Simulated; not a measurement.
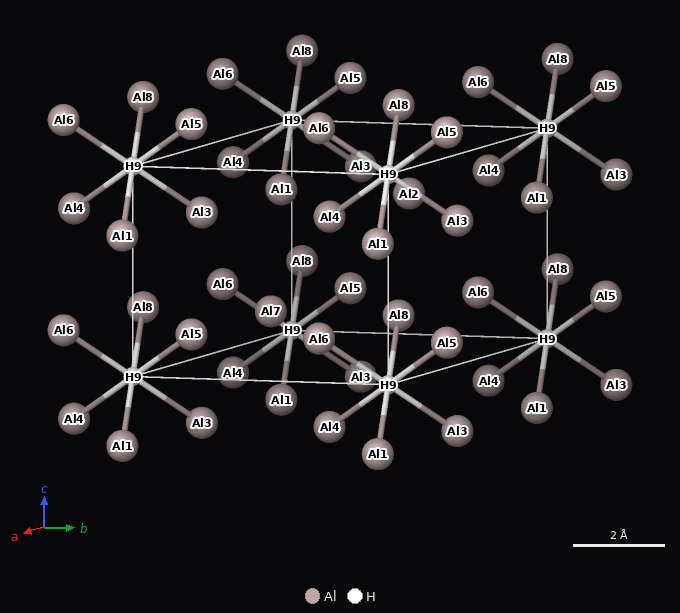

Figure 1. The input geometry (ball-and-stick view of the cell of the calculation, seen at an oblique angle; atoms are numbered from 1 in the order of the input).

## Al$_{8}$H: geometry relaxation (part 1 of 2)

System: Al$_{8}$H (9 atoms in the cell).
Method: DFT PBE, scalar-relativistic, plane waves, PAW, no spin polarisation.

The structure derives from a Materials Project entry. It belongs to a series of runs on one base structure; here: 1 H put on empty site 1 of 4 host cells, relaxed. Figures and captions count atoms from 1; the log counts them from 0 in places.

**Output**
```
Engine: dft, x86_64-unknown-linux-gnu
Pseudopotentials: kind: paw
Pseudopotential: Al, paw, valence charge 3, recommended cutoff 420 eV (normal), Al.paw
Pseudopotential: H, paw, valence charge 1, recommended cutoff 420 eV (normal), H.paw
Functional definition: PBE
  parameter kappa = 0.804
  parameter beta = 0.06672455060314922
  exchange = pbe_x(kappa = kappa, mu = beta*pi^2/3)
  correlation = pbe_c(beta = beta)
Crystal: 9 atoms, lattice volume = 132.851 Å³
Basis set: ecut = 420 eV, 2631 PW (Γ), exchange–correlation on 80×80×64 points (8 copies of the dense FFT grid, shifted against one another)
Bands: 22, of which v1, the nominal top of the filled ones, is band 13 counted from 1 (12 counted from 0)
Symmetry: 12 space group operations
Space group: P-3m1 (ITA 164), of the structure as read, at distance tolerance 5.1e-5 Å
k-points: 34 of 216
Non-local potential: Al, projectors of the file, l = 0: 2, l = 1: 2, l = 2: 1
Non-local potential: H, projectors of the file, l = 0: 2, l = 1: 1
PAW form: soft (Blöchl's): semilocal exchange-correlation on the pseudo side does not see the compensation charge
PAW one-centre angular grid: Al, 110 points (default); XC on 64 Gauss nodes
PAW one-centre angular grid: H, 110 points (default); XC on 64 Gauss nodes
Initial density: superposition of atomic densities (neutral atoms: chi_scale 0, normalization atom), corrected by the library's trained network
Initial wavefunctions: pseudopotential atomic-orbital guess
Functional: x = pbe(κ = 0.804, μ = 0.2195149727645171), c = pbe(β = 0.06672455060314922)
SCF iter   1: F=—  HF=-4314.840797 eV  |F-HF|=—  |Δ(HF+E_count)|=         —  Δρ=2.50e-3  dr2=1.19e-2  ethr=1.77e-3  ⟨swp⟩=7.3  Hψ=4366  notcnv=0  defer=7
preconditioner: auto → Kerker (q_TF=auto, 2.065 Å⁻¹)  [metal: Δε(μ)=0.030 eV  Ē_g=7.287 eV  σ=0.100 eV  W_gap=0.17  n_scr=20 (ndim 8)  ℏωp=16.1 eV  f_vac=0.000  D(μ)=3.53/eV (n_scr^D=20)]
SCF iter   2: F=—  HF=-4314.839440 eV  |F-HF|=—  |Δ(HF+E_count)|=   1.36e-3  Δρ=1.48e-3  dr2=4.06e-3  ethr=4.77e-5  ⟨swp⟩=1.0  Hψ=1020  notcnv=0  defer=9
SCF iter   3: F=—  HF=-4314.838547 eV  |F-HF|=—  |Δ(HF+E_count)|=   8.93e-4  Δρ=1.43e-4  dr2=3.38e-5  ethr=1.62e-5  ⟨swp⟩=2.3  Hψ=1070  notcnv=0  defer=9
SCF iter   4: F=—  HF=-4314.838580 eV  |F-HF|=—  |Δ(HF+E_count)|=   3.38e-5  Δρ=2.80e-5  dr2=1.58e-6  ethr=1.35e-7  ⟨swp⟩=2.1  Hψ=1079  notcnv=0  defer=9
iter 5 did not close the SCF: its close was put off for the readings that it lacked (scf_convergence_deferred on its scf_iter line)
SCF iter   5: F=-4314.838580 eV  HF=-4314.838580 eV  |F-HF|=4.00e-9  |Δ(HF+E_count)|=   1.74e-7  Δρ=3.72e-6  dr2=2.03e-8  ethr=6.33e-9  ⟨swp⟩=2.3  Hψ=1022  notcnv=0  defer=9
SCF iter   6: F=-4314.838580 eV  HF=-4314.838580 eV  |F-HF|=1.85e-10  |Δ(HF+E_count)|=   1.78e-9  Δρ=5.64e-7  dr2=4.75e-10  ethr=8.10e-11  ⟨swp⟩=5.8  Hψ=3058  notcnv=0
SCF 1 converged in 6 iterations: F = -4314.838580 eV  dr2 = 4.75e-10
  greatest PAW one-centre occupation: 0.455 electrons in one spin orbital (limit 2), on the Al atom at site 7 (counted from 0), in its partial waves of l = 0
relax step   1: F+E_penalty+E_count = -4314.83858016 eV  Δ(F+E_penalty+E_count) = +0.000e0 eV  max|allowed force component| = 3.757e-1 eV/Å  Δτ_max = 0.0000 Å  P = +1.796 GPa  Ω = 132.851 Å³  (6 SCF iters, dr2 threshold 1.00e-7 eV, accepted)
Crystal: 9 atoms, lattice volume = 135.286 Å³
Basis set: ecut = 420 eV, 2667 PW (Γ), exchange–correlation on 80×80×64 points (8 copies of the dense FFT grid, shifted against one another)
Initial density: handed on by an earlier stage of this run
Initial wavefunctions: those handed on with the density
iter 1 solved again at ethr=2.75e-4 eV; its pass at ethr=3.10e-3 eV (dr2=6.87e-2 eV) is discarded
SCF iter   1: F=—  HF=-4314.988457 eV  |F-HF|=—  |Δ(HF+E_count)|=         —  Δρ=4.06e-3  dr2=6.81e-2  ethr=2.75e-4  ⟨swp⟩=1.3  Hψ=5546  notcnv=0
preconditioner: auto → Kerker (q_TF=auto, 2.059 Å⁻¹)  [metal: Δε(μ)=0.082 eV  Ē_g=7.192 eV  σ=0.100 eV  W_gap=0.43  n_scr=20 (ndim 8)  ℏωp=16.0 eV  f_vac=0.000  D(μ)=2.46/eV (n_scr^D=8)]
SCF iter   2: F=—  HF=-4314.975043 eV  |F-HF|=—  |Δ(HF+E_count)|=   1.34e-2  Δρ=2.23e-3  dr2=2.04e-2  ethr=2.73e-4  ⟨swp⟩=1.0  Hψ=748  notcnv=0
SCF iter   3: F=—  HF=-4314.969506 eV  |F-HF|=—  |Δ(HF+E_count)|=   5.54e-3  Δρ=3.03e-4  dr2=1.11e-4  ethr=8.14e-5  ⟨swp⟩=2.7  Hψ=1081  notcnv=0
SCF iter   4: F=—  HF=-4314.969515 eV  |F-HF|=—  |Δ(HF+E_count)|=   9.13e-6  Δρ=2.95e-5  dr2=1.14e-6  ethr=4.45e-7  ⟨swp⟩=2.2  Hψ=1148  notcnv=0
SCF iter   5: F=-4314.969515 eV  HF=-4314.969515 eV  |F-HF|=1.44e-8  |Δ(HF+E_count)|=   1.58e-7  Δρ=3.70e-6  dr2=2.70e-8  ethr=3.60e-9  ⟨swp⟩=7.1  Hψ=3490  notcnv=0
the search or the solves at the SCF's close seem to have found levels that the self-consistency loop had missed (the run counts 2). By its estimate they hold under 1e-12 electrons; where the run keeps them, the occupations were computed again with them
SCF 2 converged in 5 iterations: F = -4314.969515 eV  dr2 = 2.70e-8
  greatest PAW one-centre occupation: 0.456 electrons in one spin orbital (limit 2), on the Al atom at site 4 (counted from 0), in its partial waves of l = 0
relax step   2: F+E_penalty+E_count = -4314.96951488 eV  Δ(F+E_penalty+E_count) = -1.309e-1 eV  max|allowed force component| = 1.532e-1 eV/Å  Δτ_max = 0.0555 Å  P = +0.197 GPa  Ω = 135.286 Å³  energy of the carried Pulay correction = -1.207e-3 eV  (5 SCF iters, dr2 threshold 9.00e-7 eV, accepted)
Crystal: 9 atoms, lattice volume = 135.586 Å³
iter 1 solved again at ethr=8.16e-6 eV; its pass at ethr=3.10e-3 eV (dr2=2.04e-3 eV) is discarded
SCF iter   1: F=—  HF=-4314.975099 eV  |F-HF|=—  |Δ(HF+E_count)|=         —  Δρ=6.61e-4  dr2=2.15e-3  ethr=8.16e-6  ⟨swp⟩=1.8  Hψ=4487  notcnv=0
preconditioner: auto → Kerker (q_TF=auto, 2.058 Å⁻¹)  [metal: Δε(μ)=0.055 eV  Ē_g=7.187 eV  σ=0.100 eV  W_gap=0.29  n_scr=20 (ndim 8)  ℏωp=15.9 eV  f_vac=0.000  D(μ)=2.19/eV (n_scr^D=8)]
SCF iter   2: F=—  HF=-4314.974682 eV  |F-HF|=—  |Δ(HF+E_count)|=   4.16e-4  Δρ=3.87e-4  dr2=7.17e-4  ethr=8.16e-6  ⟨swp⟩=1.0  Hψ=748  notcnv=0
SCF iter   3: F=—  HF=-4314.974503 eV  |F-HF|=—  |Δ(HF+E_count)|=   1.79e-4  Δρ=3.35e-5  dr2=1.58e-6  ethr=2.87e-6  ⟨swp⟩=2.5  Hψ=1037  notcnv=0
SCF iter   4: F=-4314.974503 eV  HF=-4314.974503 eV  |F-HF|=3.51e-8  |Δ(HF+E_count)|=   4.87e-8  Δρ=7.25e-6  dr2=9.34e-8  ethr=3.60e-9  ⟨swp⟩=7.0  Hψ=3588  notcnv=0
SCF 3 converged in 4 iterations: F = -4314.974503 eV  dr2 = 9.34e-8
  greatest PAW one-centre occupation: 0.456 electrons in one spin orbital (limit 2), on the Al atom at site 7 (counted from 0), in its partial waves of l = 0
relax step   3: F+E_penalty+E_count = -4314.97450304 eV  Δ(F+E_penalty+E_count) = -4.988e-3 eV  max|allowed force component| = 3.971e-2 eV/Å  Δτ_max = 0.0182 Å  P = +0.025 GPa  Ω = 135.586 Å³  energy of the carried Pulay correction = -1.354e-3 eV  (4 SCF iters, dr2 threshold 9.00e-7 eV, accepted)
Crystal: 9 atoms, lattice volume = 135.695 Å³
iter 1 solved again at ethr=9.59e-7 eV; its pass at ethr=3.10e-3 eV (dr2=2.40e-4 eV) is discarded
SCF iter   1: F=—  HF=-4314.974956 eV  |F-HF|=—  |Δ(HF+E_count)|=         —  Δρ=2.73e-4  dr2=2.54e-4  ethr=9.59e-7  ⟨swp⟩=2.2  Hψ=4518  notcnv=0
preconditioner: auto → Kerker (q_TF=auto, 2.058 Å⁻¹)  [metal: Δε(μ)=0.065 eV  Ē_g=7.183 eV  σ=0.100 eV  W_gap=0.33  n_scr=20 (ndim 8)  ℏωp=15.9 eV  f_vac=0.000  D(μ)=2.13/eV (n_scr^D=8)]
SCF iter   2: F=—  HF=-4314.974910 eV  |F-HF|=—  |Δ(HF+E_count)|=   4.62e-5  Δρ=1.65e-4  dr2=8.82e-5  ethr=9.59e-7  ⟨swp⟩=1.0  Hψ=748  notcnv=0
SCF iter   3: F=—  HF=-4314.974900 eV  |F-HF|=—  |Δ(HF+E_count)|=   1.02e-5  Δρ=1.33e-5  dr2=2.98e-7  ethr=3.53e-7  ⟨swp⟩=2.7  Hψ=1098  notcnv=0
SCF iter   4: F=-4314.974900 eV  HF=-4314.974900 eV  |F-HF|=2.24e-9  |Δ(HF+E_count)|=   6.28e-8  Δρ=2.19e-6  dr2=7.38e-9  ethr=3.94e-10  ⟨swp⟩=6.3  Hψ=3399  notcnv=0
SCF 4 converged in 4 iterations: F = -4314.974900 eV  dr2 = 7.38e-9
relax step   4: F+E_penalty+E_count = -4314.97490001 eV  Δ(F+E_penalty+E_count) = -3.970e-4 eV  max|allowed force component| = 5.356e-4 eV/Å  Δτ_max = 0.0092 Å  P = -0.028 GPa  Ω = 135.695 Å³  energy of the carried Pulay correction = -1.408e-3 eV  (4 SCF iters, dr2 threshold 9.85e-8 eV, accepted)
Initial wavefunctions: pseudopotential atomic-orbital guess (no wavefunctions were taken with the density)
iter 1 solved again at ethr=4.69e-8 eV; its pass at ethr=3.10e-3 eV (dr2=1.17e-5 eV) is discarded
SCF iter   1: F=—  HF=-4314.976954 eV  |F-HF|=—  |Δ(HF+E_count)|=         —  Δρ=6.39e-5  dr2=3.18e-7  ethr=4.69e-8  ⟨swp⟩=3.0  Hψ=6300  notcnv=0
preconditioner: auto → Kerker (q_TF=auto, 2.058 Å⁻¹)  [metal: Δε(μ)=0.065 eV  Ē_g=7.183 eV  σ=0.100 eV  W_gap=0.33  n_scr=20 (ndim 8)  ℏωp=15.9 eV  f_vac=0.000  D(μ)=2.14/eV (n_scr^D=8)]
SCF iter   2: F=—  HF=-4314.976976 eV  |F-HF|=—  |Δ(HF+E_count)|=   2.22e-5  Δρ=3.30e-5  dr2=8.75e-8  ethr=1.27e-9  ⟨swp⟩=2.0  Hψ=1179  notcnv=0
SCF iter   3: F=—  HF=-4314.976979 eV  |F-HF|=—  |Δ(HF+E_count)|=   2.29e-6  Δρ=1.60e-6  dr2=1.14e-9  ethr=3.50e-10  ⟨swp⟩=2.0  Hψ=1161  notcnv=0
SCF iter   4: F=-4314.976979 eV  HF=-4314.976979 eV  |F-HF|=8.64e-11  |Δ(HF+E_count)|=   2.87e-9  Δρ=4.66e-7  dr2=2.24e-10  ethr=2.07e-12  ⟨swp⟩=5.3  Hψ=2528  notcnv=0
SCF 5 converged in 4 iterations: F = -4314.976979 eV  dr2 = 2.24e-10
relax step   5: F+E_penalty+E_count = -4314.97697875 eV  Δ(F+E_penalty+E_count) = -2.079e-3 eV  max|allowed force component| = 5.640e-4 eV/Å  Δτ_max = 0.0000 Å  P = -0.011 GPa  Ω = 135.695 Å³  stress off target by 1.43e-2 GPa  SCF on the basis re-selected at this cell (its energy is not comparable with the rows above)  (4 SCF iters)
```

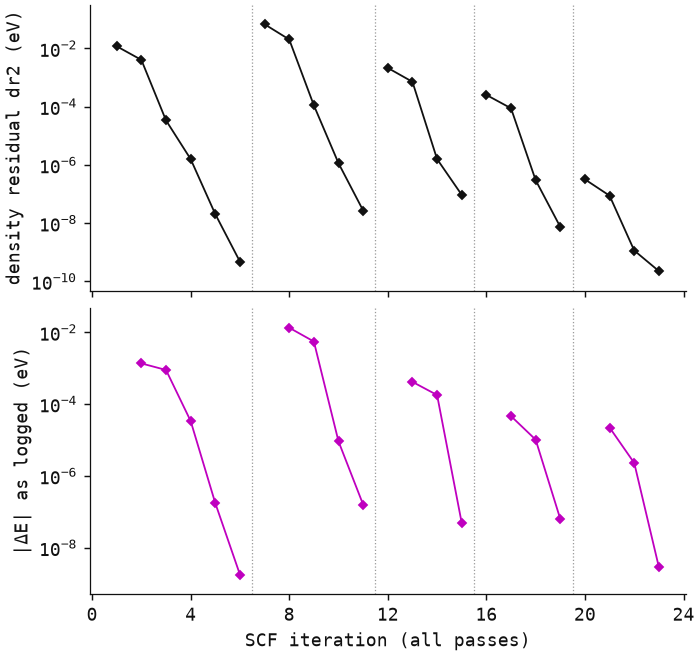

Figure 2. Convergence of the self-consistent field: density residual dr2 and size of the energy change against the SCF iteration. The dotted lines part the SCF passes of the relaxation: geometry steps, rejected trials and re-solves on a re-selected basis. The 5 passes take 4 to 6 iterations each, 23 in all.

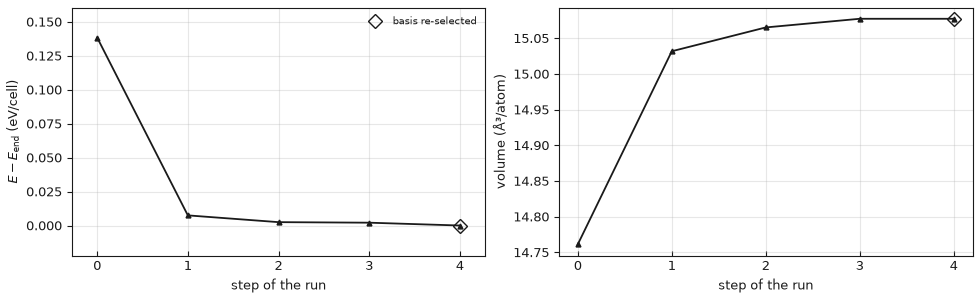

Figure 3. Progress of the relaxation, step by step (the first geometry is step 0 here and step 1 in the log).

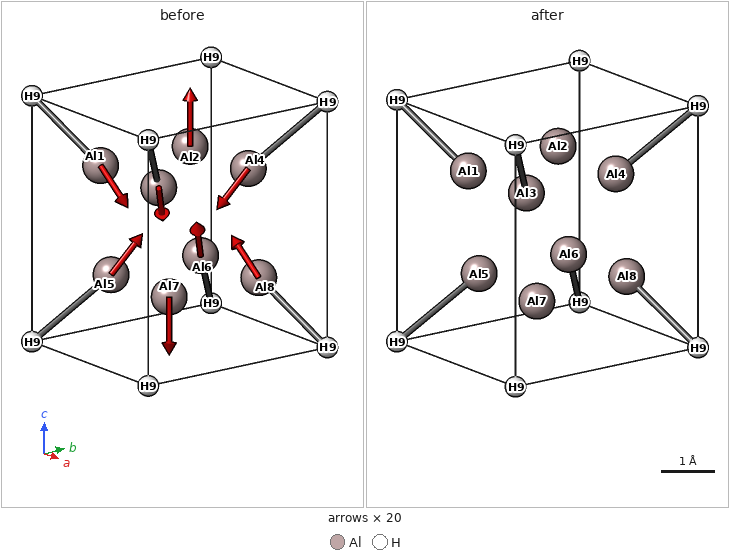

Figure 4. Before (left) and after (right) the relaxation, at one scale (ball-and-stick view of the cell of the calculation, seen slightly off an axis). The red arrows give the displacements (without the part carried along by the change of the cell), magnified 20 times. The largest moves relative to the cell, 0.057 Å, are those of Al2 and Al7. H stays in place. The drawn cell changes as follows: a = b 5.680 → 5.789 Å (+1.9 %), c 4.754 → 4.676 Å (−1.6 %); the volume changes by +2.1 %. Among the contacts that change: Al1–H9 2.025 → 2.089 Å. The space group stays P-3m1 (No. 164). After 3 geometry steps the energy has fallen by 0.136 eV per cell of the calculation. The largest force component goes from 0.38 to 0.00056 eV/Å. The pressure goes from 1.80 to −0.01 GPa. A last SCF at the same geometry on a re-selected plane-wave basis shifts the energy by −2.1 meV per cell of the calculation. (Atoms are counted from 1 in the order of the input.)

Cost: the PBE cell relaxation behind this (9 atoms in its input) took 14 s of wall time on 2 threads of Intel Xeon Platinum 8375C (Ice Lake), with a peak memory of 0.51 GiB. Launch command: `dft run input.yaml --threads 2 --pin off --max-ram 5120MiB --backend cpu --events-out ev --progress --plain --runs-dir out`. The machine was shared with other jobs. The program was a development build.
